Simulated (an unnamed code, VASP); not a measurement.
## BPO4 in two plane-wave programs

One calculation is typed for both programs; each brings its own data sets and cutoff. How far apart do they land?

Method: plane waves, with VASP 6.6.1 beside it; relaxation of cell and atoms at LDA, in the unnamed code.

The database entry behind the starting cell is an old determination (1934), so it need not match the best structure at ambient conditions.

### 1. Starting point

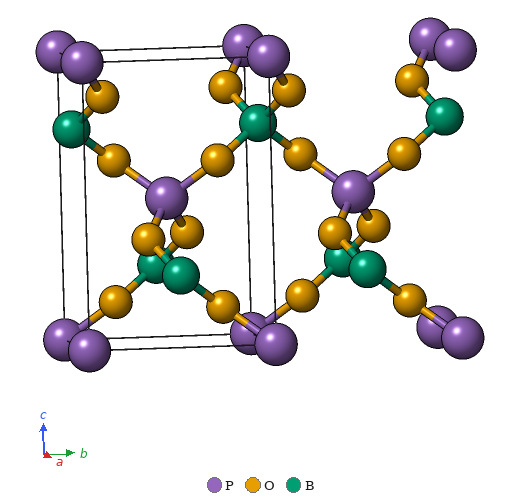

Start, viewed slightly off an axis; phosphorus purple, oxygen orange, boron teal. 1×2×1 cells are drawn. This picture shows the conventional cell, with its axes. Bonds to atoms that aren't drawn are left out. Some periodic images of atoms are drawn too.

Structure file:

```xyz
6
Lattice="-2.1660 2.1660 3.3200 2.1660 -2.1660 3.3200 2.1660 2.1660 -3.3200" Properties=species:S:1:pos:R:3 pbc="T T T"
P     0.0000    0.0000    0.0000
O     3.2057    0.5978   -0.8698
O     1.5682    1.0397    4.1898
O    -1.0397    1.5682    2.4502
O     0.5978    1.1263    0.8698
B     0.0000    2.1660    1.6600
```

### 2. VASP: relaxation of cell and atoms, LDA

The relaxed volume is the usual yardstick between codes: its relative difference is about their pressure difference at one cell divided by the bulk modulus.

Lines of VASP's logs that name or quote its potential files are left out.

Input file INCAR:

```
SYSTEM = BPO4
PREC = Accurate
ENCUT = 520
EDIFF = 1E-07
NELM = 100
ISMEAR = 0
SIGMA = 0.03
LREAL = .FALSE.
ALGO = Normal
GGA = CA
NBANDS = 22
LORBIT = 11
LWAVE = .FALSE.
LCHARG = .FALSE.
KPAR = 4
IBRION = 2
NSW = 50
ISIF = 3
EDIFFG = -0.002
```

Input file POSCAR:

```
BPO4
1.0
   -2.1660000000      2.1660000000      3.3200000000
    2.1660000000     -2.1660000000      3.3200000000
    2.1660000000      2.1660000000     -3.3200000000
P O B
1 4 1
Direct
    0.0000000000      0.0000000000      0.0000000000
    0.0070000000      0.6090000000      0.8780000000
    0.8710000000      0.9930000000      0.6020000000
    0.7310000000      0.1290000000      0.1220000000
    0.3910000000      0.2690000000      0.3980000000
    0.7500000000      0.2500000000      0.5000000000
```

Input file KPOINTS:

```
Automatic mesh
0
Gamma
8 8 8
0 0 0
```

Potentials, in the order of the species: P, O and B (LDA family, release 64).

Command:

```console
> mpirun -np 4 vasp_std
```

Numbers of over 12 decimals in the logs are rounded to 6 here.

What it wrote:

```text
[banner, memory and clock lines left out]
running    4 mpi-ranks, on    1 nodes
 distrk:  each k-point on    1 cores,    4 groups
 distr:  one band on    1 cores,    1 groups

 POSCAR found type information on POSCAR P O B
 POSCAR found :  3 types and       6 ions
 LDA part: xc-table for (Slater(with rela. corr.)+CA(PZ))
 , standard interpolation
 POSCAR, INCAR and KPOINTS ok, starting setup
 FFT: planning ... GRIDC
 FFT: planning ... GRID_SOFT
 FFT: planning ... GRID
 WAVECAR not read
 entering main loop
       N       E                     dE             d eps       ncg     rms          rms(c)
DAV:   1     0.174974508779E+03    0.17497E+03   -0.17580E+04  3440   0.136E+03
DAV:   2    -0.464975041299E+02   -0.22147E+03   -0.21321E+03  4644   0.316E+02
DAV:   3    -0.557458243419E+02   -0.92483E+01   -0.92158E+01  4368   0.674E+01
DAV:   4    -0.558329159941E+02   -0.87092E-01   -0.87052E-01  4200   0.736E+00
DAV:   5    -0.558341493851E+02   -0.12334E-02   -0.12333E-02  4344   0.863E-01    0.235E+01
DAV:   6    -0.508329983165E+02    0.50012E+01   -0.16419E+01  4188   0.282E+01    0.110E+01
DAV:   7    -0.507578032969E+02    0.75195E-01   -0.64798E-01  4362   0.549E+00    0.382E+00
DAV:   8    -0.507148173347E+02    0.42986E-01   -0.38899E-02  4296   0.161E+00    0.963E-01
DAV:   9    -0.507107785818E+02    0.40388E-02   -0.57656E-03  4350   0.581E-01    0.174E-01
DAV:  10    -0.507108443598E+02   -0.65778E-04   -0.28244E-04  4182   0.113E-01    0.106E-01
DAV:  11    -0.507108570424E+02   -0.12683E-04   -0.18797E-05  4356   0.349E-02    0.357E-02
DAV:  12    -0.507108593162E+02   -0.22738E-05   -0.43968E-06  4122   0.159E-02    0.235E-03
DAV:  13    -0.507108594366E+02   -0.12039E-06   -0.41044E-07  3766   0.482E-03    0.134E-03
DAV:  14    -0.507108594317E+02    0.49558E-08   -0.45192E-08  2874   0.161E-03
   1 F= -.50710859E+02 E0= -.50710859E+02  d E =-.507109E+02
[... from here on, the cycles between the ionic steps are left out ...]
   2 F= -.50358034E+02 E0= -.50358034E+02  d E =0.352825E+00
   3 F= -.50771211E+02 E0= -.50771211E+02  d E =-.603512E-01
  12 F= -.50777742E+02 E0= -.50777742E+02  d E =-.575832E-04
  13 F= -.50777803E+02 E0= -.50777803E+02  d E =-.118435E-03
  14 F= -.50777832E+02 E0= -.50777832E+02  d E =-.147756E-03
  15 F= -.50777836E+02 E0= -.50777836E+02  d E =-.152002E-03
  16 F= -.50777851E+02 E0= -.50777851E+02  d E =-.150533E-04
  17 F= -.50777863E+02 E0= -.50777863E+02  d E =-.266735E-04
  18 F= -.50777875E+02 E0= -.50777875E+02  d E =-.120615E-04
  19 F= -.50777894E+02 E0= -.50777894E+02  d E =-.309572E-04
  20 F= -.50777894E+02 E0= -.50777894E+02  d E =-.316043E-04
  21 F= -.50777898E+02 E0= -.50777898E+02  d E =-.373343E-05
  22 F= -.50777900E+02 E0= -.50777900E+02  d E =-.594192E-05
  23 F= -.50777902E+02 E0= -.50777902E+02  d E =-.201630E-05
 trial-energy change:   -0.000002  1 .order   -0.000002   -0.000003   -0.000001
 step:   0.6040(harm=  0.6040)  dis= 0.00018  next Energy=   -50.777903 (dE=-0.214E-05)
 bond charge predicted
       N       E                     dE             d eps       ncg     rms          rms(c)
DAV:   1    -0.507779027296E+02   -0.27420E-06   -0.10398E-04  3450   0.794E-02    0.297E-03
DAV:   2    -0.507779028027E+02   -0.73076E-07   -0.20354E-06  4356   0.107E-02    0.178E-03
DAV:   3    -0.507779027474E+02    0.55221E-07   -0.48673E-08  2880   0.220E-03
  24 F= -.50777903E+02 E0= -.50777903E+02  d E =-.233799E-05
 curvature:  -0.64 expect dE=-0.506E-06 dE for cont linesearch -0.416E-07
 trial: gam=-0.04395 g(F)=  0.634E-06 g(S)=  0.161E-06 ort = 0.987E-06 (trialstep = 0.453E+00)
 search vector abs. value=  0.737E-06
 reached required accuracy - stopping structural energy minimisation
```

From OUTCAR (step 2):

```text
ion  position               nearest neighbor table
   1  0.000  0.000  0.000-   2 1.54   4 1.54   5 1.54   3 1.54
   2  0.007  0.609  0.878-   6 1.44   1 1.54
   3  0.871  0.993  0.602-   6 1.44   1 1.54
   4  0.731  0.129  0.122-   6 1.44   1 1.54
   5  0.391  0.269  0.398-   6 1.44   1 1.54
   6  0.750  0.250  0.500-   3 1.44   2 1.44   4 1.44   5 1.44

  LATTYP: Found a body centered tetragonal cell.
 ALAT       =     4.3320000000
 C/A-ratio  =     1.5327793167

 Subroutine GETGRP returns: Found  4 space group operations
 (whereof  4 operations were pure point group operations)

The static configuration has the point symmetry S_4 .

 Found     78 irreducible k-points:

   k-points           NKPTS =     78   k-points in BZ     NKDIM =     78   number of bands    NBANDS=     22

   dimension x,y,z NGX =    36 NGY =   36 NGZ =   36
   dimension x,y,z NGXF=    72 NGYF=   72 NGZF=   72

   ENCUT  =  520.0 eV  38.22 Ry    6.18 a.u.   8.40  8.40  8.40*2*pi/ulx,y,z

   NELECT =      32.0000    total number of electrons

 k-points in reciprocal lattice and weights: Automatic mesh
   0.00000000  0.00000000  0.00000000       0.002
   0.12500000  0.00000000 -0.00000000       0.016
   0.25000000  0.00000000 -0.00000000       0.016
   0.37500000  0.00000000 -0.00000000       0.016
   0.50000000  0.00000000 -0.00000000       0.008
   0.12500000  0.12500000 -0.00000000       0.016
   0.25000000  0.12500000 -0.00000000       0.016
  -0.12500000 -0.25000000  0.00000000       0.016
   0.37500000  0.12500000 -0.00000000       0.016
[...]
-0.37500000 -0.37500000  0.37500000       0.004
   0.50000000  0.50000000  0.50000000       0.002

 average (electrostatic) potential at core
       1 -88.8360       2 -73.9367       3 -73.9367       4 -73.9367       5 -73.9367
       6 -36.0203

 E-fermi :   0.8549

 k-point     1 :       0.0000    0.0000    0.0000
  band No.  band energies     occupation
    ...
     12      -0.5693      2.00000
     13      -0.5693      2.00000
     14      -0.4351      2.00000
     15       0.4451      2.00000
     16       0.4451      2.00000
     17       8.1180      0.00000
     18       9.0421      0.00000
     19      11.4430      0.00000
     20      11.4430      0.00000
     21      12.7794      0.00000
    ...

 k-point     2 :       0.1250    0.0000   -0.0000
  band No.  band energies     occupation
    ...
     12      -0.7803      2.00000
     13      -0.5626      2.00000
     14      -0.4896      2.00000
     15       0.4128      2.00000
     16       0.4878      2.00000
     17       8.4033      0.00000
     18       9.2329      0.00000
     19      11.2313      0.00000
     20      11.3995      0.00000
     21      12.7070      0.00000
    ...

 k-point     3 :       0.2500    0.0000   -0.0000
  band No.  band energies     occupation
    ...
     12      -0.9582      2.00000
     13      -0.5830      2.00000
     14      -0.3726      2.00000
     15       0.3301      2.00000
     16       0.5863      2.00000
     17       9.0390      0.00000
     18       9.7381      0.00000
     19      10.8307      0.00000
     20      11.3370      0.00000
     21      12.5986      0.00000
    ...

  Total       -0.0028142     -0.0028142      0.0020493      0.0000000      0.0000000      0.0000000
  in kB       -0.0730112     -0.0730112      0.0531672      0.0000001      0.0000000      0.0000000
  external PRESSURE =      -0.0309517 kB  Pullay stress =       0.0000000 kB

  energy-cutoff  :      520.00
  volume of cell :       61.75
      direct lattice vectors                 reciprocal lattice vectors
    -2.158391506  2.158391505  3.313971046    -0.000000000  0.231653988  0.150876394
     2.158391506 -2.158391505  3.313971046     0.231653988  0.000000000  0.150876394
     2.158391505  2.158391506 -3.313971046     0.231653988  0.231653988  0.000000000

 POSITION                                       TOTAL-FORCE (eV/Angst)
 -----------------------------------------------------------------------------------
      0.00000      0.00000      0.00000         0.000000      0.000000     -0.000000
      3.19760      0.60527     -0.84120         0.001283     -0.001017     -0.000778
      1.55312      1.03921      4.15517         0.001017      0.001283      0.000778
     -1.03921      1.55312      2.47277        -0.001283      0.001017     -0.000778
      0.60527      1.11918      0.84120        -0.001017     -0.001283      0.000778
     -0.00000      2.15839      1.65699         0.000000      0.000000     -0.000000
 -----------------------------------------------------------------------------------
    total drift:                               -0.000001      0.000000     -0.000000

  FREE ENERGIE OF THE ION-ELECTRON SYSTEM (eV)
  ---------------------------------------------------
  free  energy   TOTEN  =       -50.7779027474 eV

  energy  without entropy=      -50.7779027474  energy(sigma->0) =      -50.77790275

 reached required accuracy - stopping structural energy minimisation

 total charge
# of ion       s       p       d       tot
------------------------------------------
    1        0.910   1.550   0.000   2.460
    2        1.548   3.695   0.000   5.243
    3        1.548   3.695   0.000   5.243
    4        1.548   3.695   0.000   5.243
    5        1.548   3.695   0.000   5.243
    6        0.657   1.367   0.000   2.024
--------------------------------------------------
tot          7.758  17.697   0.000  25.454

[... 3 further parts left out ...]
```

(Part 1 of 2 ends here.)

[Lines on the potential files, build, host, timing and source positions are cut from VASP's logs without a mark.]

[Logs are printed without paths, hosts, clocks, repeated set-up lines and the standing remarks that a program may print on its own settings, such as how far it seeks lower states.]

[Hosts, paths, dates, database ids (printed as entryN), source tags and the programs' standing remarks are cut or masked in the printed files.]
